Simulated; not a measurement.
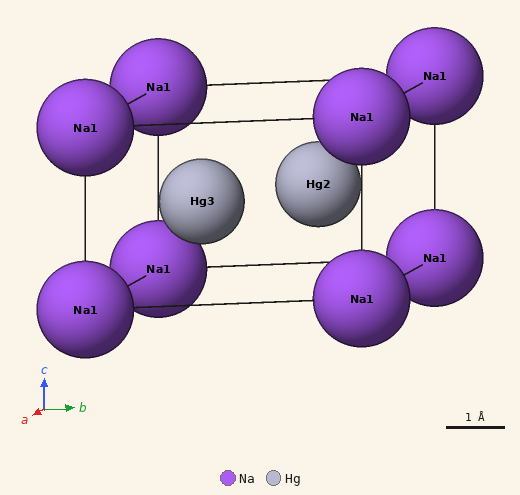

The structure (spheres-only view of the cell of the calculation, seen slightly off an axis; atoms are numbered from 1 in the order of the input).

Run report: NaHg2, single-point calculation

NaHg2 (P6/mmm, 3 atoms in the cell), computed with DFT PBEsol, spin-orbit coupling, plane waves, PAW.

The structure derives from an entry of the Crystallography Open Database. It belongs to a series of runs on one base structure; here: volume × 0.96, atoms carried along. Figures and captions count atoms from 1; the log counts them from 0 in places.

## Input
```yaml
crystal:
  lattice:
    - [4.9610303027, 0.0, 0.0]
    - [-2.4805151513, 4.2963782711, 0.0]
    - [0.0, 0.0, 3.1867398514]
  atoms:
    - { symbol: Na, position: [0.0, 0.0, 0.0] }
    - { symbol: Hg, position: [0.3333333333, 0.6666666667, 0.5] }
    - { symbol: Hg, position: [0.6666666667, 0.3333333333, 0.5] }
basis:
  ecutwfc: 420
  ecutrho_ratio: 4
kpoints:
  mp_grid: { grid: [4, 4, 6] }
hamiltonian:
  xc: pbesol
scf:
  occupations: { method: gaussian, width: 0.05 }
output:
  forces: true
  stress: true
  eigenvalues: true
  populations: true
  topological_invariants: true
magnetization:
  noncollinear: true
  spin_orbit: true
```

Run on 4 threads of Intel Xeon (Granite Rapids), 32 GiB of memory available, shared host.

Launch command:
```bash
dft run input.yaml --threads 4 --pin off --max-ram 9216MiB --backend cpu --events-out ev --progress --plain --runs-dir out
```

## What the program printed
```
band count auto-derived: 74 (N_el = 49.0; filled up to band 49; 60 without output.topological_invariants, output.pair_interaction, output.eigenstates.de_dk, output.active_space.bands or, under a hybrid functional, output.transmission)
Engine: dft, x86_64-unknown-linux-gnu
Pseudopotentials: kind: paw_fr
Pseudopotential: Na, paw_fr, valence charge 9, recommended cutoff 420 eV (normal), Na.paw#standard-fr
Pseudopotential: Hg, paw_fr, valence charge 20, recommended cutoff 420 eV (normal), Hg.paw#standard-fr
Functional definition: PBEsol
  exchange = pbesol_x
  correlation = pbesol_c
non-collinear run that drives no moment, with spin-orbit: no starting moment large enough to seed its density (crystal.atoms[].spin), no starting occupations that ask for one, no magnetisation constraint and no magnetic field, so the semilocal B_xc is pinned to zero
Crystal: 3 atoms, lattice volume = 67.924 Å³
Basis set: ecut = 420 eV, 1337 PW (Γ), exchange–correlation on 72×72×48 points (8 copies of the dense FFT grid, shifted against one another)
Bands: 74, of which v1, the nominal top of the filled ones, is band 49 counted from 1 (48 counted from 0)
Symmetry: 24 space group operations + 24 with time reversal
Magnetic group: BNS 191.234 (UNI 1464), of the structure as read, at distance tolerance 4.1e-5 Å
k-points: 16 of 96
Projection manifold: j_resolved (fully-relativistic pseudo-atomic orbitals)
Non-local potential: Na, projectors of the file, l = 0: 3, l = 1: 4, l = 2: 2
Non-local potential: Hg, projectors of the file, l = 0: 3, l = 1: 4, l = 2: 4, l = 3: 2
PAW form: soft (Blöchl's): semilocal exchange-correlation on the pseudo side does not see the compensation charge
PAW frozen core: Na, regenerated for the run's functional, and the local potential with it (the file was generated under x = pbe(κ = 0.804, μ = 0.2195149727645171), c = pbe(β = 0.06672455060314922))
PAW frozen core: Hg, regenerated for the run's functional, and the local potential with it (the file was generated under x = pbe(κ = 0.804, μ = 0.2195149727645171), c = pbe(β = 0.06672455060314922))
PAW one-centre angular grid: Na, 110 points (default); XC on 96 Gauss nodes
PAW one-centre angular grid: Hg, 590 points (default); XC on 64 Gauss nodes
Initial density: superposition of atomic densities (chi_scale 0.1, normalization cell, long waves kept (reshape's long-wave potential 0.00 eV rms))
Initial wavefunctions: pseudopotential atomic-orbital guess
Functional: x = pbesol(κ = 0.804, μ = 0.12345679012345678), c = pbesol(β = 0.046)
SCF iter   1: F=—  HF=-28894.200191 eV  |F-HF|=—  |Δ(HF+E_count)|=         —  Δρ=6.56e-2  dr2=4.63e0  dr2_m=0.00e0 (ungated)  ethr=3.10e-3  |M|=0.00e0 ∫|m|=0.00e0 μB  |m|>n=0.0e0 m-floor=0.0e0 τ_xc=0.0e0  β_m=0.30  ⟨swp⟩=6.1  Hψ=2487  notcnv=0  defer=142
preconditioner: auto → Resta (q_TF=auto, 2.584 Å⁻¹)  ε∞=3.6  [insulator: Δε(μ)=0.279 eV  Ē_g=14.091 eV  σ=0.050 eV  W_gap=0.83  n_scr=26 (ndim 8)  ℏωp=22.5 eV  f_vac=0.000  D(μ)=0.88/eV (n_scr^D=6)  ε∞_Penn≈3.6]
spin=Noncollinear: Resta preconditioning applied to the charge; magnetization (m_x, m_y, m_z) channels mix plain (no charge-response kernel on spin).
SCF iter   2: F=—  HF=-28893.170985 eV  |F-HF|=—  |Δ(HF+E_count)|=    1.03e0  Δρ=3.67e-2  dr2=1.66e0  dr2_m=0.00e0 (ungated)  ethr=3.10e-3  |M|=0.00e0 ∫|m|=0.00e0 μB  |m|>n=0.0e0 m-floor=0.0e0 τ_xc=0.0e0  β_m=0.49  ⟨swp⟩=2.9  Hψ=959  notcnv=0  defer=314
SCF iter   3: F=—  HF=-28892.546373 eV  |F-HF|=—  |Δ(HF+E_count)|=   6.25e-1  Δρ=9.44e-3  dr2=1.03e-1  dr2_m=0.00e0 (ungated)  ethr=3.10e-3  |M|=0.00e0 ∫|m|=0.00e0 μB  |m|>n=0.0e0 m-floor=0.0e0 τ_xc=0.0e0  β_m=0.73  ⟨swp⟩=2.6  Hψ=809  notcnv=0  defer=314
SCF iter   4: F=—  HF=-28892.493114 eV  |F-HF|=—  |Δ(HF+E_count)|=   5.33e-2  Δρ=2.20e-3  dr2=3.96e-3  dr2_m=0.00e0 (ungated)  ethr=2.10e-4  |M|=0.00e0 ∫|m|=0.00e0 μB  |m|>n=0.0e0 m-floor=0.0e0 τ_xc=0.0e0  β_m=0.81  ⟨swp⟩=2.2  Hψ=742  notcnv=0  defer=316
SCF iter   5: F=—  HF=-28892.491998 eV  |F-HF|=—  |Δ(HF+E_count)|=   1.12e-3  Δρ=8.16e-4  dr2=2.72e-4  dr2_m=0.00e0 (ungated)  ethr=8.09e-6  |M|=0.00e0 ∫|m|=0.00e0 μB  |m|>n=0.0e0 m-floor=0.0e0 τ_xc=0.0e0  β_m=0.80  ⟨swp⟩=2.1  Hψ=667  notcnv=0  defer=316
SCF iter   6: F=—  HF=-28892.491945 eV  |F-HF|=—  |Δ(HF+E_count)|=   5.32e-5  Δρ=1.83e-4  dr2=2.26e-5  dr2_m=0.00e0 (ungated)  ethr=5.55e-7  |M|=0.00e0 ∫|m|=0.00e0 μB  |m|>n=0.0e0 m-floor=0.0e0 τ_xc=0.0e0  β_m=0.90  ⟨swp⟩=2.0  Hψ=549  notcnv=0  defer=316
SCF iter   7: F=—  HF=-28892.491945 eV  |F-HF|=—  |Δ(HF+E_count)|=   2.05e-7  Δρ=3.28e-5  dr2=5.82e-7  dr2_m=0.00e0 (ungated)  ethr=4.62e-8  |M|=0.00e0 ∫|m|=0.00e0 μB  |m|>n=0.0e0 m-floor=0.0e0 τ_xc=0.0e0  β_m=0.95  ⟨swp⟩=2.0  Hψ=688  notcnv=0  defer=316
SCF iter   8: F=-28892.491945 eV  HF=-28892.491945 eV  |F-HF|=2.79e-8  |Δ(HF+E_count)|=   1.21e-7  Δρ=9.04e-6  dr2=5.59e-8  dr2_m=0.00e0 (ungated)  ethr=2.04e-10  |M|=0.00e0 ∫|m|=0.00e0 μB  |m|>n=0.0e0 m-floor=0.0e0 τ_xc=0.0e0  ⟨swp⟩=11.9  Hψ=3297  notcnv=0
Converged-ψ floor refinement (derivative, response, wavefunction or occupation consumer): ⟨swp⟩=7.6  Hψ=4684  notcnv=0
SCF 1 converged in 8 iterations: F = -28892.491945 eV  dr2 = 5.59e-8
  greatest PAW one-centre occupation: 1.000 electrons in one spin orbital (limit 2), on the Hg atom at site 2 (counted from 0), in its partial waves of l = 0
```

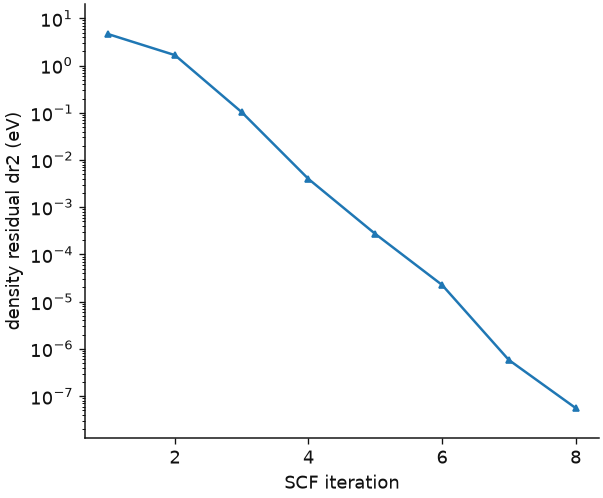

Convergence of the self-consistent field: density residual dr2 against the SCF iteration. The residual falls at every step.

```
SCF converged after 8 iterations
Magnetization: |M| = 0.0000 μB,  M = (+0.0000, +0.0000, +0.0000) μB
Absolute magnetization: 0.0000 μB (∫|m|)
  site 0: m = (+0.0000, +0.0000, +0.0000) μB, |m| = 0.0000 μB  (R = 1.31 Å)
  site 1: m = (+0.0000, +0.0000, +0.0000) μB, |m| = 0.0000 μB  (R = 1.18 Å)
  site 2: m = (+0.0000, +0.0000, +0.0000) μB, |m| = 0.0000 μB  (R = 1.18 Å)
Free energy (F): -28892.491945 eV
Harris-Foulkes:  -28892.491945 eV  (|F-HF|=2.79e-8)
Internal energy: -28892.490838 eV  (E = F + TS)
E sigma→0 (E₀):  -28892.491391 eV
Entropy (-TS):   -0.001106 eV (-0.369 meV/atom)
Fermi energy:    11.735007 eV
--- Per-component energies (eV) ---
  E_band       = -1074.731540
  E_kinetic    = 1330.053741
  E_local      = -6731.130970  (includes V_loc(G=0)·N_el)
  E_nonlocal   = 235.187999
  E_hartree    = 2788.795545
  E_xc         = -478.415609
  E_vxc        = -575.908248  (∫ρ·V_xc dr)
  E_paw        = -19911.481787  (= ΣΔE_a)
  E_vpaw       = -910.507225  (= ΣTr[D̂ρ^β])
  E_aug_tail   = 0.001677  (compensation charges beyond the density's cutoff)
  E_ewald      = -6126.225069
  E_core_change = 0.723635  (= ΣΔE_core)
  E_smearing   = -0.001106  (= −TS)
  E_closure    = -0.000000  (closes the sum)
  Σ components = -28892.491945   (vs F -28892.491945, Δ=0.00e0)
--- Forces (eV/Å), atoms counted from 1 ---
  atom   1  Na     0.00000000     0.00000000     0.00000000
  atom   2  Hg     0.00000000    -0.00000000     0.00000000
  atom   3  Hg     0.00000000     0.00000000     0.00000000
  max |Σ_I F_I| component: 1.85e-17 eV/Å
--- Stress (GPa, compression-positive) ---
       -0.406105      -0.000000       0.000000
       -0.000000      -0.406105       0.000000
        0.000000       0.000000      -1.298087
  P = ⅓ Tr σ = -0.7034 GPa (-7.034 kbar)
--- Band table (eV; the first three rows and the last of 16) ---
  k-point 0: bands = ["-103.3427", "-103.3427", "-103.3384", "-103.3384", "-65.4277", "-65.4277", "-65.4118", "-65.4118", "-47.1083", "-47.1083", "-47.0467", "-47.0467", "-47.0291", "-47.0291", "-47.0267", "-47.0267", "-40.3276", "-40.3276", "-12.5259", "-12.5259", "-12.3525", "-12.3525", "-12.3428", "-12.3428", "3.0543", "3.0543", "3.3122", "3.3122", "3.3374", "3.3374", "3.4265", "3.4265", "3.5343", "3.5343", "4.8850", "4.8850", "5.1296", "5.1296", "5.2108", "5.2108", "5.3571", "5.3571", "5.3993", "5.3993", "5.9454", "5.9454", "11.8615", "11.8615", "12.4279", "12.4279", "13.3200", "13.3200", "15.5010", "15.5010", "15.6685", "15.6685", "15.9271", "15.9271", "19.2881", "19.2881", "23.0053", "23.0053", "26.0097", "26.0097", "26.8590", "26.8590", "27.3163", "27.3163", "27.8128", "27.8128", "27.8701", "27.8701", "27.9030", "27.9030"]
  k-point 1: bands = ["-103.3426", "-103.3426", "-103.3383", "-103.3383", "-65.4282", "-65.4282", "-65.4124", "-65.4124", "-47.1077", "-47.1077", "-47.0516", "-47.0516", "-47.0341", "-47.0341", "-47.0262", "-47.0262", "-40.3262", "-40.3262", "-12.5317", "-12.5317", "-12.3577", "-12.3577", "-12.3496", "-12.3496", "3.1089", "3.1089", "3.3200", "3.3200", "3.4684", "3.4684", "3.5204", "3.5204", "3.8566", "3.8566", "4.9064", "4.9064", "5.1994", "5.1994", "5.2243", "5.2243", "5.2784", "5.2784", "5.3875", "5.3875", "5.8254", "5.8254", "12.1083", "12.1083", "12.9822", "12.9822", "13.9331", "13.9331", "15.6429", "15.6429", "16.0672", "16.0672", "16.2677", "16.2677", "16.4269", "16.4269", "23.5539", "23.5539", "24.4264", "24.4264", "24.5682", "24.5682", "24.9245", "24.9245", "24.9868", "24.9868", "25.9615", "25.9615", "27.5828", "27.5828"]
  k-point 2: bands = ["-103.3423", "-103.3423", "-103.3381", "-103.3381", "-65.4293", "-65.4293", "-65.4136", "-65.4136", "-47.1064", "-47.1064", "-47.0611", "-47.0611", "-47.0442", "-47.0442", "-47.0251", "-47.0251", "-40.3234", "-40.3234", "-12.5489", "-12.5489", "-12.3817", "-12.3817", "-12.3438", "-12.3438", "3.1984", "3.1984", "3.3368", "3.3368", "3.3807", "3.3807", "3.4708", "3.4708", "4.7148", "4.7148", "4.9421", "4.9421", "4.9924", "4.9924", "5.3391", "5.3391", "5.5984", "5.5984", "5.8095", "5.8095", "6.0144", "6.0144", "12.1417", "12.1417", "13.0219", "13.0219", "14.2833", "14.2833", "15.4053", "15.4053", "17.0118", "17.0118", "17.1663", "17.1663", "17.2901", "17.2901", "19.2170", "19.2170", "21.3825", "21.3825", "21.5429", "21.5429", "21.8859", "21.8859", "22.2329", "22.2329", "23.4097", "23.4097", "28.5292", "28.5292"]
  k-point 15: bands = ["-103.3408", "-103.3408", "-103.3394", "-103.3394", "-65.4246", "-65.4246", "-65.4194", "-65.4194", "-47.0912", "-47.0912", "-47.0684", "-47.0684", "-47.0527", "-47.0527", "-47.0332", "-47.0332", "-40.3219", "-40.3219", "-12.5603", "-12.5603", "-12.3908", "-12.3908", "-12.3417", "-12.3417", "3.1599", "3.1599", "3.2330", "3.2330", "3.3092", "3.3092", "3.4128", "3.4128", "4.6509", "4.6509", "4.8320", "4.8320", "5.3226", "5.3226", "5.6544", "5.6544", "5.9562", "5.9562", "6.1142", "6.1142", "8.7615", "8.7615", "10.2307", "10.2307", "11.0887", "11.0887", "12.1756", "12.1756", "13.1272", "13.1272", "16.7649", "16.7649", "18.4282", "18.4282", "19.1898", "19.1898", "20.5747", "20.5747", "21.6042", "21.6042", "22.9960", "22.9960", "24.1156", "24.1156", "24.8069", "24.8069", "25.3168", "25.3168", "25.6770", "25.6770"]
--- Löwdin populations: 3 sites ---
  site symbol       q [e]
     0     Na      8.9299
     1     Hg     19.5595
     2     Hg     19.5595
  spilling = 0.019410 (of n_electrons = 49.000000)
--- Topological invariants of the lowest 49 bands, as many as the electrons (of this functional, at the state reached) ---
  no Z2 indices: the filled and the empty bands touch
  bands 49 and 50 are not found separated in these cells of the mesh, within one of each symmetry-equivalent set of those that the search began with, neighbours on one line: 18
    smallest gap kept 0 eV, known to 1.1e-3 eV, at k = (0.2500, 0.5000, 0.3333) in reciprocal vectors, cells: 18
  smallest direct gap kept (no minimum is searched for): 0 eV, known to 1.1e-3 eV, at k = (0.0000, 0.0000, 0.0000) in reciprocal vectors
  plane       ν
  k1 = 0      –   in a cell that reaches it, or an image of one, bands 49 and 50 touch: smallest gap kept 0 eV, known to 1.1e-3 eV, at k = (0.0000, 0.0000, 0.0000) in reciprocal vectors
  k1 = 1/2    –   in a cell that reaches it, or an image of one, bands 49 and 50 touch: smallest gap kept 0 eV, known to 1.1e-3 eV, at k = (0.0000, 0.5000, 0.0000) in reciprocal vectors
  k2 = 0      –   in a cell that reaches it, or an image of one, bands 49 and 50 touch: smallest gap kept 0 eV, known to 1.1e-3 eV, at k = (0.0000, 0.0000, 0.0000) in reciprocal vectors
  k2 = 1/2    –   in a cell that reaches it, or an image of one, bands 49 and 50 touch: smallest gap kept 0 eV, known to 1.1e-3 eV, at k = (0.0000, 0.5000, 0.0000) in reciprocal vectors
  k3 = 0      –   in a cell that reaches it, or an image of one, bands 49 and 50 touch: smallest gap kept 0 eV, known to 1.1e-3 eV, at k = (0.0000, 0.0000, 0.0000) in reciprocal vectors
  k3 = 1/2    –   in a cell that reaches it, or an image of one, bands 49 and 50 touch: smallest gap kept 0 eV, known to 1.1e-3 eV, at k = (0.0000, 0.0000, 0.3333) in reciprocal vectors
```

## Results in brief

```tsv
quantity	value
outcome	converged
space group (tolerance 0.01 Å)	P6/mmm (191)
electrons treated	49
free energy	−28892.4919 eV
Fermi energy	11.735 eV
gap on the k-point mesh	none (metallic)
net moment of the cell	0.00 μB
integrated absolute moment	0.00 μB
pressure	−0.70 GPa
largest force (length of the vector)	under 0.001 eV/Å
wall time	2.5 s (CPU time 8.2 s)
peak memory	0.68 GiB
```
